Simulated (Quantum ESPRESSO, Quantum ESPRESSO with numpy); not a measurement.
# LiBr: electron mobility, acoustic against temperature, fitted and tested on a withheld row

System: LiBr, 1 Li and 1 Br in the cell, space group Fm-3m. Cell as run: a = 3.890, b = 3.890, c = 3.890 Å, angles 60.0, 60.0, 60.0°, 2 atoms. From the study “LiBr: polar coupling, polarons and model mobilities”.

Method: DFT LDA, scalar-relativistic, plane waves, PseudoDojo norm-conserving pseudopotentials (Quantum ESPRESSO 7.5). Settings shared by all rows: cutoff 74 Ry, fixed occupations. The continuum model cannot tell whether a carrier traps itself on a few atoms, as holes do in many halides and oxides. Two models stand side by side: the polaron model dresses the carrier and counts polar modes alone, while the relaxation-time model keeps the bare mass and adds acoustic and impurity scattering, so their mobilities need not agree. Hellwarth's formula also reads low where kT is well under the phonon energy, by about 3kT/2ħω. These are closed-form models on parabolic, isotropic bands, good for trends.

Models at n = N_ionised = 1e16 cm^-3; no intervalley or optical deformation scattering.

The table, with one value held back:

| temperature (K) | electron mobility, acoustic (cm²/Vs) |
| --- | --- |
| 100 | 23000 |
| 150 | 12500 |
| 200 | ? |
| 300 | 4430 |
| 400 | 2880 |
| 500 | 2060 |
| 700 | 1240 |

Choose a law, fit it, and give the withheld electron mobility, acoustic (temperature = 200 K).

**Law.** Phonon-limited mobilities often follow a power of the temperature over a limited range, a straight line of ln μ against ln T. Only rows from 200 K up are used. In symbols, ln μ = c0 + c1 ln T, with electron mobility, acoustic in cm²/Vs.

**Fit.** Least squares on 4 rows: the means are 6.11525 for ln T and 7.77877 for ln μ; the sums about the means are Sxx = 0.384441 and Sxy = -0.577741. So c1 = Sxy/Sxx = -1.5028 and c0 = 7.77877 − c1 × 6.11525 = 16.969.

| temperature (K) | ln T | ln μ | computed | fit | computed − fit |
| --- | --- | --- | --- | --- | --- |
| 300 | 5.7038 | 8.3962 | 4430 | 4435.2 | -5.2 |
| 400 | 5.9915 | 7.9655 | 2880 | 2878.4 | 1.6 |
| 500 | 6.2146 | 7.6305 | 2060 | 2058.4 | 1.6 |
| 700 | 6.5511 | 7.1229 | 1240 | 1241.4 | -1.4 |

The exponent is c1 = -1.5, so μ goes as T^-1.5 over this range. This recovers the T^(−3/2) law that the deformation-potential formula has built in.

**Prediction.** At temperature = 200 K, ln T = 5.2983, the fit gives ln μ = 9.0067, so the law predicts 8157.7 cm²/Vs. The computed value is 8130 cm²/Vs, 27.7 below the prediction (0.3 % of it). The row lies beyond the fitted rows, so this is an extrapolation.

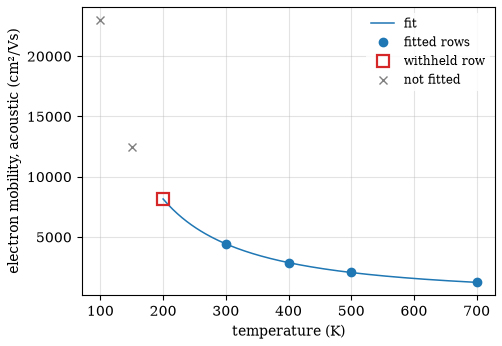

The rows, the fitted law and the withheld row.

Wall times in the study that this comes from, which may hold more runs than are used here (LDA, LiBr, 2 atoms, cutoff 74 Ry), on shared hosts:

| program | run | k-mesh | dense mesh | hardware | runs | wall time |
| --- | --- | --- | --- | --- | --- | --- |
| Quantum ESPRESSO's pw.x | SCF | 6×6×6 | – | 4 MPI ranks of Intel Xeon Platinum 8259CL at 2.50GHz (Skylake/Cascade Lake) | 7 | 2.6 to 4.4 s each |
| Quantum ESPRESSO's pw.x | SCF | 8×8×8 | – | 4 MPI ranks of Intel Xeon Platinum 8259CL at 2.50GHz (Skylake/Cascade Lake) | 1 | 5 s |
| Quantum ESPRESSO's pw.x | states at fixed density | 20×20×20 | 20×20×20 | 4 MPI ranks of Intel Xeon Platinum 8259CL at 2.50GHz (Skylake/Cascade Lake) | 1 | 35 s |
| Quantum ESPRESSO's pw.x | bands at fixed density | – | – | 4 MPI ranks of Intel Xeon Platinum 8259CL at 2.50GHz (Skylake/Cascade Lake) | 9 | 1.9 to 26 s each |
| Quantum ESPRESSO's ph.x | phonons by linear response | 8×8×8 | – | 4 MPI ranks of Intel Xeon Platinum 8259CL at 2.50GHz (Skylake/Cascade Lake) | 1 | 61 s |
| Quantum ESPRESSO's dynmat.x | zone-centre modes, IR and Raman | 8×8×8 | – | 1 thread of Intel Xeon Platinum 8259CL at 2.50GHz (Skylake/Cascade Lake) | 2 | 0.6 s each |

Each time is that of one step. Some steps read the files of earlier runs, which need not all be listed here.

[Hosts, paths, dates, database ids (printed as entryN), source tags and the programs' standing remarks are cut or masked in the printed files.]
